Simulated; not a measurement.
**C: relaxing cell and atoms, phonons and elastic constants**

The task, for C: 3 runs in a chain (relaxing cell and atoms, phonons and elastic constants).

Method: DFT PBE, scalar-relativistic, plane waves, PAW.

**What was measured.**

From “Orientation Dependence of Cathodoluminescence and Photoluminescence Spectroscopy of Defects in Chemical-Vapor-Deposited Diamond Microcrystal”, 2020, pmc:7730111, for a bulk crystal of C at 300 K: Raman line 1330.6 cm⁻¹.

From “Equation of state of cubic boron nitride at high pressures and temperatures”, 2007, arxiv:cond-mat/0702656, for a bulk crystal of C: bulk modulus 444.8 ± 0.8 GPa.

From “Characterization of the Materials Synthesized by High Pressure-High Temperature Treatment of a Polymer Derived t-BC2N Ceramic”, 2011, pmc:5448883, for a powder of C: lattice constant a 3.567 Å.

The runs below are set against these values where they give the same quantity.

## (1) The starting structure

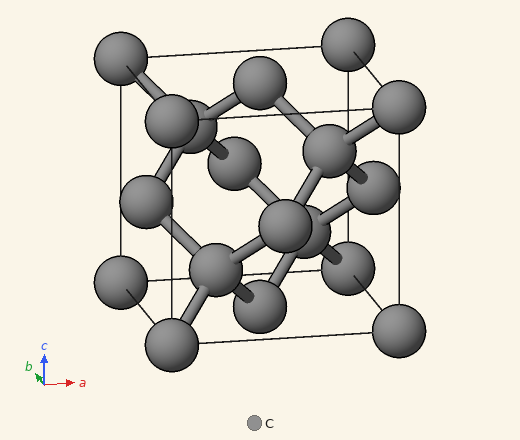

Start, viewed slightly off an axis; carbon grey. Atoms on the faces are drawn again on the opposite ones. The cell drawn here is the conventional one.

As a file:

```
CELL_PARAMETERS angstrom
0.00000 1.78350 1.78350
1.78350 0.00000 1.78350
1.78350 1.78350 0.00000
ATOMIC_POSITIONS crystal
C 0.00000 0.00000 0.00000
C 0.25000 0.25000 0.25000
```

## (2) Relaxing cell and atoms: C, no spin

The input, input.yaml:

```yaml
crystal:
  lattice:
    - [0.0, 1.7835, 1.7835]
    - [1.7835, 0.0, 1.7835]
    - [1.7835, 1.7835, 0.0]
  atoms:
    - { symbol: C, position: [0.0, 0.0, 0.0] }
    - { symbol: C, position: [0.25, 0.25, 0.25] }
scf:
  occupations: { method: fixed }
output:
  forces: true
  stress: true
  eigenvalues: true
hamiltonian:
  xc: pbe
kpoints:
  mp_grid: { grid: [10, 10, 10] }
relax:
  f_tol: 0.002
  cell: { stress_tol: 0.02 }
```

On the command line:

```console
dft run input.yaml --threads 8 --pin off --max-ram 24576MiB --backend cpu --events-out ev --progress --plain --runs-dir out
```

The log of the run, cut to the lines that bear on the results:

```text
Warning: RAYON_NUM_THREADS=8 ignored (pool sized by the plan → 8); use --threads N
[...]
Pseudopotentials: kind: paw
Pseudopotential: C, paw, valence charge 4, recommended cutoff 420 eV (normal), C.paw
Functional definition: PBE
[...]
Crystal: 2 atoms, lattice volume = 11.346 Å³
Basis set: ecut = 420 eV, 229 PW (Γ), exchange–correlation on 36×36×36 points (8 copies of the dense FFT grid, shifted against one another)
Bands: 8, of which v1, the nominal top of the filled ones, is band 4 counted from 1 (3 counted from 0)
Symmetry: 48 space group operations
Space group: Fd-3m (ITA 227), of the structure as read, at distance tolerance 2.2e-5 Å
k-points: 47 of 1000
[...]
SCF iter   1: F=—  HF=-501.615256 eV  |F-HF|=—  |Δ(HF+E_count)|=         —  Δρ=1.77e-3  dr2=9.68e-5  ethr=1.77e-3  ⟨swp⟩=3.9  Hψ=2240  notcnv=0  defer=69
[...]
relax step   1: F+E_penalty+E_count = -501.61533666 eV  Δ(F+E_penalty+E_count) = +0.000e0 eV  max|allowed force component| = 5.493e-17 eV/Å  Δτ_max = 0.0000 Å  P = +1.668 GPa  Ω = 11.346 Å³  (6 SCF iters, dr2 threshold 1.00e-7 eV, accepted)
[...]
relax step   5: F+E_penalty+E_count = -501.61561341 eV  Δ(F+E_penalty+E_count) = +7.374e-6 eV  max|allowed force component| = 2.683e-16 eV/Å  Δτ_max = 0.0000 Å  P = +0.001 GPa  Ω = 11.390 Å³  energy of the carried Pulay correction = -7.544e-6 eV  (3 SCF iters, dr2 threshold 5.23e-9 eV, accepted)
[...]
relax step   6: F+E_penalty+E_count = -501.61561341 eV  Δ(F+E_penalty+E_count) = -5.571e-12 eV  max|allowed force component| = 2.035e-16 eV/Å  Δτ_max = 0.0000 Å  P = +0.001 GPa  Ω = 11.390 Å³  stress off target by 8.70e-4 GPa  SCF on the basis re-selected at this cell (its energy is not [...]
SCF converged after 3 iterations
Free energy (F): -501.615613 eV
[...]
E sigma→0 (E₀):  -501.615613 eV
Fermi energy:    13.243938 eV
[...]
--- Forces (eV/Å), atoms counted from 1 ---
  atom   1  C     -0.00000000    -0.00000000    -0.00000000
  atom   2  C      0.00000000     0.00000000     0.00000000
[...]
--- Stress (GPa, compression-positive) ---
        0.000870       0.000000       0.000000
        0.000000       0.000870      -0.000000
        0.000000      -0.000000       0.000870
  P = ⅓ Tr σ = 0.0009 GPa (0.009 kbar)
--- Band table (eV; the first three rows and the last of 47) ---
  k-point 0: bands = ["-8.1811", "13.2439", "13.2439", "13.2439", "18.8266", "18.8266", "18.8266", "26.4299"]
[...]
--- Relaxed structure (4 steps of the walk, 4 accepted, 2 SCFs on fresh bases) ---
  F+E_penalty+E_count = -501.61561341 eV   max|allowed force component| = 2.035e-16 eV/Å   (the final SCF, on the basis selected at the relaxed cell)
  cell:  # Å, volume = 11.3896 Å³
    - [3.6851883031577553e-34, 1.7857721270612448, 1.7857721270612448]
    - [1.7857721270612448, 3.3348808999761315e-34, 1.7857721270612448]
    - [1.7857721270612448, 1.7857721270612448, 7.961518801399362e-34]
  atoms:
    - { symbol: C, position: [2.6434067898502495e-35, -6.186696742202713e-36, 8.436404648458242e-36] }
    - { symbol: C, position: [0.25, 0.25, 0.25] }
```

It took 0.86 s on 8 threads of Arm Neoverse V1, shared host; peak memory 0.26 GiB.

The steps of the relaxation:

| step | energy from step 1 (eV/cell) | largest force component (eV/Å) | pressure (GPa) | volume (Å³) |
| --- | --- | --- | --- | --- |
| 1 | 0.0000 | 0.0000 | 1.67 | 11.35 |
| 2 | 0.0000 | 0.0000 | 0.64 | 11.37 |
| 3 | 0.0001 | 0.0000 | 0.01 | 11.39 |
| 4 | -0.0003 | 0.0000 | 0.05 | 11.39 |
| 5 | -0.0003 | 0.0000 | 0.00 | 11.39 |
| 6 | -0.0003 | 0.0000 | 0.00 | 11.39 |

Step 1 is the start. Steps 4, 6 each repeat the geometry before them on a plane-wave basis chosen anew, so the energy can jump there without any move.

Lengths and angles in the start's conventional setting:

|  | before | after | change |
| --- | --- | --- | --- |
| a (Å) | 3.567 | 3.572 | +0.1 % |
| b (Å) | 3.567 | 3.572 | +0.1 % |
| c (Å) | 3.567 | 3.572 | +0.1 % |
| volume (Å³/atom) | 5.67 | 5.69 | +0.4 % |
| shortest distance (Å) | 1.545 | 1.547 | +0.1 % |
| space group (0.01 Å) | Fd-3m | Fd-3m | same |

Forces and stress were held to the start's 48 operations: a distortion of lower symmetry was not tested.

## (3) Phonons

It takes the final geometry of step 2.

The input, input.yaml:

```yaml
crystal:
  lattice:
    - [0.0, 1.7857721271, 1.7857721271]
    - [1.7857721271, 0.0, 1.7857721271]
    - [1.7857721271, 1.7857721271, 0.0]
  atoms:
    - { symbol: C, position: [0.0, 0.0, 0.0] }
    - { symbol: C, position: [0.25, 0.25, 0.25] }
scf:
  occupations: { method: fixed }
output: {}
hamiltonian:
  xc: pbe
kpoints:
  mp_grid: { grid: [10, 10, 10] }
phonons:
  method: dfpt
  dielectric: true
  rigid_motions: translations
```

On the command line:

```console
dft run input.yaml --threads 8 --pin off --max-ram 24576MiB --backend cpu --events-out ev --progress --plain --runs-dir out
```

The log of the run, cut to the lines that bear on the results:

```text
Warning: RAYON_NUM_THREADS=8 ignored (pool sized by the plan → 8); use --threads N
[...]
[... 3 set-up lines as earlier in the session ...]
[...]
Crystal: 2 atoms, lattice volume = 11.390 Å³
Basis set: ecut = 420 eV, 229 PW (Γ), exchange–correlation on 40×40×40 points (8 copies of the dense FFT grid, shifted against one another)
Bands: 8, of which v1, the nominal top of the filled ones, is band 4 counted from 1 (3 counted from 0)
[... 1 set-up line as earlier in the session ...]
k-points: 171 of 1000 (irreducible under 4 space group operations, time reversal used)
[...]
SCF iter   1: F=—  HF=-501.615523 eV  |F-HF|=—  |Δ(HF+E_count)|=         —  Δρ=1.81e-3  dr2=1.13e-4  ethr=1.77e-3  ⟨swp⟩=3.9  Hψ=8143  notcnv=0  defer=261
[...]
NSCF: frozen V_eff on 2 k-points
[...]
    site 0:
         0.00000    0.00000   -0.00000
        -0.00000    0.00000    0.00000
        -0.00000   -0.00000    0.00000
    site 1:
         0.00000   -0.00000    0.00000
         0.00000    0.00000   -0.00000
         0.00000    0.00000    0.00000
  Z* charge neutrality: 6.478e-4 e pre-enforcement
  solved inside a basis spanned on kpoints, on 10×10×10 k-points, its susceptibility summed on 14×14×14: ε∞ is read to err by 1.6e-2, Z* by 4.5e-3 e (field_mesh: kpoints solves on kpoints)
  optical modes at Γ without the LO–TO term, one row a degenerate level:
      ω (cm⁻¹)  modes    IR ((D/Å)²/amu)
       1289.98      3             0.0000
  optical modes at Γ + LO–TO along q̂ = [1.0000, 0.0000, 0.0000]:
      ω (cm⁻¹)  modes    IR ((D/Å)²/amu)
       1289.98      3             0.0000
  optical modes at Γ + LO–TO along q̂ = [0.0000, 1.0000, 0.0000]:
      ω (cm⁻¹)  modes    IR ((D/Å)²/amu)
       1289.98      3             0.0000
  optical modes at Γ + LO–TO along q̂ = [0.0000, 0.0000, 1.0000]:
      ω (cm⁻¹)  modes    IR ((D/Å)²/amu)
       1289.98      3             0.0000
```

Run time: 3.3 s. Hardware: 8 threads of Arm Neoverse V1, shared host; peak memory 0.4 GiB.

Optical levels at the zone centre, without the three acoustic modes and without the macroscopic field of LO modes (i: imaginary):

```tsv
cm⁻¹	modes	IR intensity ((D/Å)²/amu)
1290	3	0.00
```

Diagonal Born charges in e, distinct sites:

```tsv
atom	Z*xx	Z*yy	Z*zz	mean
C1	0.00	0.00	0.00	0.00
```

## (4) Elastic constants

It takes the final geometry of step 2.

Changes to input.yaml since step 3:

```diff
@@ -10,3 +10,4 @@
   occupations: { method: fixed }
-output: {}
+output:
+  stress: true
 hamiltonian:
@@ -15,5 +16,4 @@
   mp_grid: { grid: [10, 10, 10] }
-phonons:
-  method: dfpt
-  dielectric: true
-  rigid_motions: translations
+elastic:
+  mode: relaxed_ion
+  stencil: two_point
```

On the command line:

```console
dft run input.yaml --threads 8 --pin off --max-ram 24576MiB --backend cpu --events-out ev --progress --plain --runs-dir out
```

The log of the run, cut to the lines that bear on the results:

```text
Warning: RAYON_NUM_THREADS=8 ignored (pool sized by the plan → 8); use --threads N
[...]
[... 3 set-up lines as earlier in the session ...]
[...]
Crystal: 2 atoms, lattice volume = 11.390 Å³
Basis set: ecut = 420 eV, 229 PW (Γ), exchange–correlation on 36×36×36 points (8 copies of the dense FFT grid, shifted against one another)
Bands: 8, of which v1, the nominal top of the filled ones, is band 4 counted from 1 (3 counted from 0)
[... 2 set-up lines as earlier in the session ...]
k-points: 47 of 1000
[...]
SCF iter   1: F=—  HF=-501.615508 eV  |F-HF|=—  |Δ(HF+E_count)|=         —  Δρ=1.81e-3  dr2=1.13e-4  ethr=1.77e-3  ⟨swp⟩=3.9  Hψ=2238  notcnv=0  defer=69
[...]
  moduli (Voigt/Reuss/Hill, GPa): K = 433.04/433.04/433.04   G = 519.94/515.79/517.87   E = 1110.80   ν = 0.072
  mechanically stable: yes (min eigenvalue of sym C = 557.18 GPa)
  strain η (Voigt 11):  stress-route row diagonal C_11 = 1051.81 GPa, energy-path curvature d²(F+E_count+ΔE)/dδ²/Ω₀ = 1053.94 GPa
         δ    σ_11 (GPa)             F (eV)   n_scf  n_hpsi   n_pw
    -2.000e-3      -2.1116        -501.6154723       6   15640    229   relax 0 steps, max|allowed force component| 2.08e-16 eV/Å
     2.000e-3       2.0956        -501.6155386       4   12445    230   relax 0 steps, max|allowed force component| 2.22e-16 eV/Å
  strain η (Voigt 23):  stress-route row diagonal C_44 = 557.18 GPa, energy-path curvature d²(F+E_count+ΔE)/dδ²/Ω₀ = 560.87 GPa
         δ    σ_23 (GPa)             F (eV)   n_scf  n_hpsi   n_pw
    -2.000e-3      -1.1144        -501.6155960       2   15008    229   relax 3 steps, max|allowed force component| 3.31e-7 eV/Å
     2.000e-3       1.1144        -501.6155960       2   14995    229   relax 2 steps, max|allowed force component| 6.17e-7 eV/Å
```

It took 1.9 s on 8 threads of Arm Neoverse V1, shared host; peak memory 0.29 GiB.

Derived from the tensor and the density, 3.502 g/cm³, with v_l = √((B+4G/3)/ρ), v_t = √(G/ρ), v_m = [(2/v_t³+1/v_l³)/3]^(−1/3) and Θ = (ħ/k_B)·v_m·(6π²n/V)^(1/3):

| quantity | value |
| --- | --- |
| bulk modulus B | 433.0 GPa |
| shear modulus G | 517.9 GPa |
| B/G | 0.84 |
| universal anisotropy index | 0.04 |
| sound speeds v_l, v_t | 17911, 12160 m/s |
| Debye temperature Θ | 2211 K |

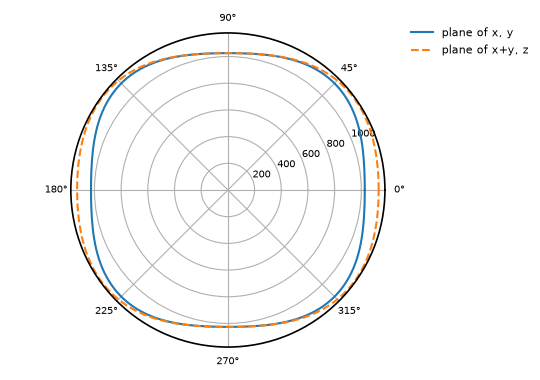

Young's modulus (GPa, as the radius) by direction in planes through the Cartesian axes; the angle runs from the first direction named to the second, and planes that repeat another are left out.

## (5) The runs side by side

| step | volume (Å³/atom) | pressure (GPa) | energy (eV) | gap on the mesh (eV) | time |
| --- | --- | --- | --- | --- | --- |
| 2 | 5.69 | 0.0 | -501.616 | 4.17 | 0.86 s |

| quantity | value |
| --- | --- |
| relaxed cell, step 2 (conventional) | a = 3.572 Å, b = 3.572 Å, c = 3.572 Å, α = 90.00°, β = 90.00°, γ = 90.00° |
| optical modes at Γ | 1290 cm⁻¹ |
| ε∞, principal values | 5.85 |
| ε0 with the ions free | 5.9 |
| mean Born charges | C +0.00 e |
| C11, C12, C44 (relaxed-ion) | 1052, 124, 557 GPa |
| B, G, E (Hill) (relaxed-ion) | 433, 518, 1111 GPa |
| Poisson ratio (relaxed-ion) | 0.07 |
| Debye temperature | 2211 K |

No zone-centre mode is imaginary. That tests stability at Γ alone. The ions give 0 % of the static dielectric constant. Measured lines, each beside the nearest calculated frequency (matched by position alone): 1331 measured, 1290 calculated cm⁻¹; the first is 1330.6 cm⁻¹ (300 K; “Orientation Dependence of Cathodoluminescence and Photoluminescence Spectroscopy of Defects in Chemical-Vapor-Deposited Diamond Microcrystal”, 2020, pmc:7730111). It is stable against strain: the least eigenvalue of C is 557 GPa. By Pugh's rule of thumb B/G = 0.84 (under 1.75) points to a brittle solid; the elastic response is close to isotropic. A measured bulk modulus of C is 444.8 GPa (quoted in “Equation of state of cubic boron nitride at high pressures and temperatures”, 2007, arxiv:cond-mat/0702656); the calculated 433 GPa misses it by -2.6 %. 3 values of this kind are on record (442 to 444.8 GPa); this one was drawn at random among those near their median, those with a stated uncertainty first. The run is for a static lattice at zero temperature. Against the measured lattice constant a of C, 3.567 Å (powder; quoted in “Characterization of the Materials Synthesized by High Pressure-High Temperature Treatment of a Polymer Derived t-BC2N Ceramic”, 2011, pmc:5448883), the calculated 3.572 Å is off by +0.1 %. That is the cell relaxed with PBE, without thermal expansion or zero-point motion.

The gaps are Kohn-Sham values of a semilocal functional, not quasiparticle or optical gaps. Such gaps usually fall short of the measured ones.
